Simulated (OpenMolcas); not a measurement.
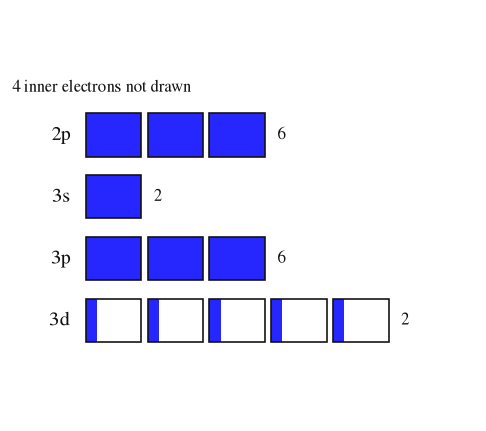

Figure 1. The outer shells of the leading configuration of the lowest level: a box for each of the 2l + 1 orbitals, shaded by the share of the shell that is filled, with the electron count at the right.

**Multiconfigurational calculation, with input and output: V³⁺**

System: V³⁺, among 6 point charges of −1.76 e at 1.83 Å, octahedron (Oh), whose field is part of the energies.
Method: state-averaged SS-CASPT2, IPEA shift 0.25, imaginary shift 0.1 hartree, closed shells 3s 3p correlated, active space 2 electrons in the shell 3d, basis ANO-RCC-VDZP, DKH2 scalar Hamiltonian, spin-orbit coupling by RASSI with atomic mean-field integrals (OpenMolcas).

### Input
```
&GATEWAY
Coord
1

V 0.0 0.0 0.0
Basis=ANO-RCC-VDZP
Group=XYZ
NoMove
AngMom=0.0 0.0 0.0
AMFI
XField
3 Angstrom 0
1.830000 0.000000 0.000000 -1.760000
0.000000 1.830000 0.000000 -1.760000
0.000000 0.000000 1.830000 -1.760000
&SEWARD
&RASSCF
FileOrb=start.orb
Symmetry=1
Spin=3
nActEl=2 0 0
Inactive=3 6
Ras2=5 0
CIRoot=10 10 1
SDav=10
CIMx=300
Iter=120 100
PrWF=0.3
OrbListing=Nothing
MaxOrb=0
>>> COPY $Project.JobIph JOB001
&RASSCF
FileOrb=start.orb
Symmetry=1
Spin=1
nActEl=2 0 0
Inactive=3 6
Ras2=5 0
CIRoot=15 15 1
SDav=15
CIMx=300
Iter=120 100
PrWF=0.3
OrbListing=Nothing
MaxOrb=0
>>> COPY $Project.JobIph JOB002
&RASSI
NrOfJobIphs=2 10 15
1 2 3 4 5 6 7 8 9 10
1 2 3 4 5 6 7 8 9 10 11 12 13 14 15
IphNames
JOB001
JOB002
EJob
SpinOrbit
DIPRint=1.0
SOCoupling=1000.0
Subsets=2
Property=9
'ANGMOM' 1 'ANGMOM' 2 'ANGMOM' 3 'MLTPL  1' 1 'MLTPL  1' 2 'MLTPL  1' 3
'AMFI' 1 'AMFI' 2 'AMFI' 3
SOProperty=3
'ANGMOM' 1 'ANGMOM' 2 'ANGMOM' 3
>>> COPY JOB001 $Project.JobIph
&CASPT2
Multistate=10 1 2 3 4 5 6 7 8 9 10
NoMult
Frozen=2 3
IPEA=0.25
Imaginary=0.1
MaxIter=60
WThr=0.0 0.3 0.05
PrWF=0.5
NoMix
>>> COPY JOB002 $Project.JobIph
&CASPT2
Multistate=15 1 2 3 4 5 6 7 8 9 10 11 12 13 14 15
NoMult
Frozen=2 3
IPEA=0.25
Imaginary=0.1
MaxIter=60
WThr=0.0 0.3 0.05
PrWF=0.5
NoMix
```

The file start.orb holds starting orbitals from an earlier step. A driver script formed the levels outside the program, from RASSI's spin-orbit matrix and the CASPT2 energies (for multi-state variants, the effective Hamiltonian), averaged over the components of each term or state. The log and the time are those of the CASPT2 step.

Hardware: 1 thread of Arm Neoverse V1, 24 GiB of memory available, shared host.

Run as:
```bash
OMP_NUM_THREADS=1 MOLCAS_MEM=1689 MOLCAS_PROJECT=a pymolcas a.inp > a.log  # once for each step of the input, in one work folder
```

### Output (extracts)
```
--- CASPT2 ---
Orbital specifications:
      -----------------------

      Symmetry species                           1   2
                                                ag  au
      Frozen orbitals                            2   3
      Inactive orbitals                          1   3
      Active orbitals                            5   0
      Secondary orbitals                         7  13
      Deleted orbitals                           0   0
      Number of basis functions                 15  19
Type of calculation                        SS-CASPT2
      Fock operator                              state-specific
      IPEA shift                                 0.25
      Real shift                                 0.00
      Imaginary shift                            0.10
      The input orbitals will be transformed to quasi-canonical
Reference energy:        -955.5677426737
      E2 (Non-variational):      -0.2139225599
      Shift correction:          -0.0001013916
      E2 (Variational):          -0.2140239515
      Total energy:            -955.7817666252
      Residual norm:              0.0000004766
      Reference weight:           0.96020
      Contributions to the CASPT2 correlation energy
      Active & Virtual Only:         -0.0047776025
      One Inactive Excited:          -0.0726571394
      Two Inactive Excited:          -0.1364878179
Reference energy:        -955.5677426737
      E2 (Non-variational):      -0.2134723873
      Shift correction:          -0.0000999196
      E2 (Variational):          -0.2135723069
      Total energy:            -955.7813149806
      Residual norm:              0.0000004826
      Reference weight:           0.96041
      Contributions to the CASPT2 correlation energy
      Active & Virtual Only:         -0.0047455688
      One Inactive Excited:          -0.0722834236
      Two Inactive Excited:          -0.1364433949
::    CASPT2 Root  1     Total energy:   -955.78176663
::    CASPT2 Root  2     Total energy:   -955.78131498
::    CASPT2 Root  3     Total energy:   -955.78131463
::    CASPT2 Root  4     Total energy:   -955.74904211
::    CASPT2 Root  5     Total energy:   -955.74907549
::    CASPT2 Root  6     Total energy:   -955.74783287
::    CASPT2 Root  7     Total energy:   -955.70998826
::    CASPT2 Root  8     Total energy:   -955.69298311
::    CASPT2 Root  9     Total energy:   -955.69298404
::    CASPT2 Root 10     Total energy:   -955.69217823
--- CASPT2 ---
Orbital specifications:
      -----------------------

      Symmetry species                           1   2
                                                ag  au
      Frozen orbitals                            2   3
      Inactive orbitals                          1   3
      Active orbitals                            5   0
      Secondary orbitals                         7  13
      Deleted orbitals                           0   0
      Number of basis functions                 15  19
Type of calculation                        SS-CASPT2
      Fock operator                              state-specific
      IPEA shift                                 0.25
      Real shift                                 0.00
      Imaginary shift                            0.10
      The input orbitals will be transformed to quasi-canonical
Reference energy:        -955.5013880481
      E2 (Non-variational):      -0.2246007225
      Shift correction:          -0.0001616180
      E2 (Variational):          -0.2247623404
      Total energy:            -955.7261503885
      Residual norm:              0.0000000911
      Reference weight:           0.95598
      Contributions to the CASPT2 correlation energy
      Active & Virtual Only:         -0.0096258676
      One Inactive Excited:          -0.0728636694
      Two Inactive Excited:          -0.1421111855
Reference energy:        -955.5013880481
      E2 (Non-variational):      -0.2246009091
      Shift correction:          -0.0001616189
      E2 (Variational):          -0.2247625279
      Total energy:            -955.7261505760
      Residual norm:              0.0000000911
      Reference weight:           0.95598
      Contributions to the CASPT2 correlation energy
      Active & Virtual Only:         -0.0096258638
      One Inactive Excited:          -0.0728641840
      Two Inactive Excited:          -0.1421108613
::    CASPT2 Root  1     Total energy:   -955.72615039
::    CASPT2 Root  2     Total energy:   -955.72615058
::    CASPT2 Root  3     Total energy:   -955.72691075
::    CASPT2 Root  4     Total energy:   -955.72131415
::    CASPT2 Root  5     Total energy:   -955.72128473
::    CASPT2 Root  6     Total energy:   -955.67739859
::    CASPT2 Root  7     Total energy:   -955.67739870
::    CASPT2 Root  8     Total energy:   -955.67650307
::    CASPT2 Root  9     Total energy:   -955.67366640
::    CASPT2 Root 10     Total energy:   -955.66120061
::    CASPT2 Root 11     Total energy:   -955.66134202
::    CASPT2 Root 12     Total energy:   -955.66130954
::    CASPT2 Root 13     Total energy:   -955.63680469
::    CASPT2 Root 14     Total energy:   -955.63689557
::    CASPT2 Root 15     Total energy:   -955.54370435
```

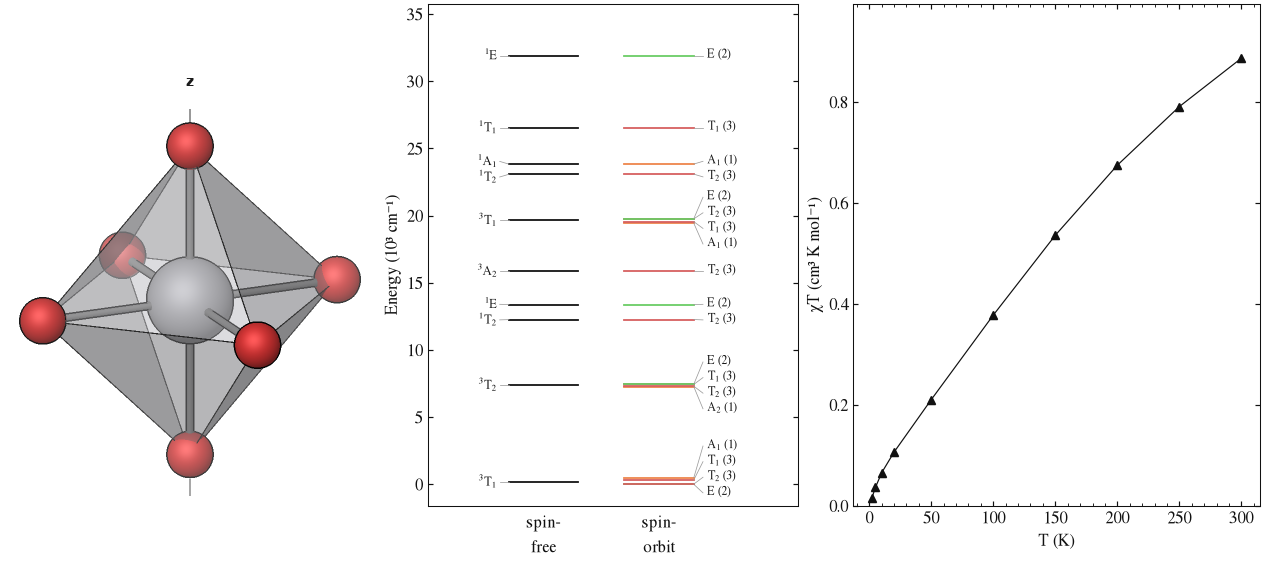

Figure 2. V³⁺ (3d²) among 6 point charges of −1.76 e at 1.83 Å, arranged as: octahedron (Oh), with its levels and susceptibility. Labels give the representation in O, Td, D4 or D3 as the site allows (double group for half-integer spin) where it could be assigned and, in brackets, the degeneracy; spin-free states, where drawn, share the zero of the spin-orbit levels. Powder susceptibility by Van Vleck's formula. The ground level is E, doubly degenerate, 100 % from states of spin multiplicity 3. Its principal g values are all close to zero. The next level lies at 12 cm⁻¹ (T₂). The lowest spin-free state is ³T₁, from the free-ion F term; of the same spin there follow at 7,200 cm⁻¹ (³T₂), 15,700 cm⁻¹ (³A₂) and 19,500 cm⁻¹ (³T₁) above it. χT is 0.0146 cm³ K mol⁻¹ at 2 K and 0.887 at 300 K, an effective moment of 2.66 μB.

### Results in brief

```tsv
quantity	value
outcome	converged; degenerate states are split by up to 273 cm⁻¹
energy of the lowest spin-free term	−955.78147 hartree
energy of the lowest spin-orbit level	−955.78225 hartree
CASPT2 correlation energy	−0.2137 hartree
largest spread among components of a term	272.7 cm⁻¹
lowest reference weight	0.947
wall time	2.5 s
```

### Notes

The components of ³T2, which symmetry makes degenerate, are split by 273 cm⁻¹ in CASPT2, and those of 4 more by over 50 cm⁻¹. This is an artefact; the levels of such states rest on averages and are uncertain by about as much. Limits: point charges lack covalency, field too small at true ligand charges.
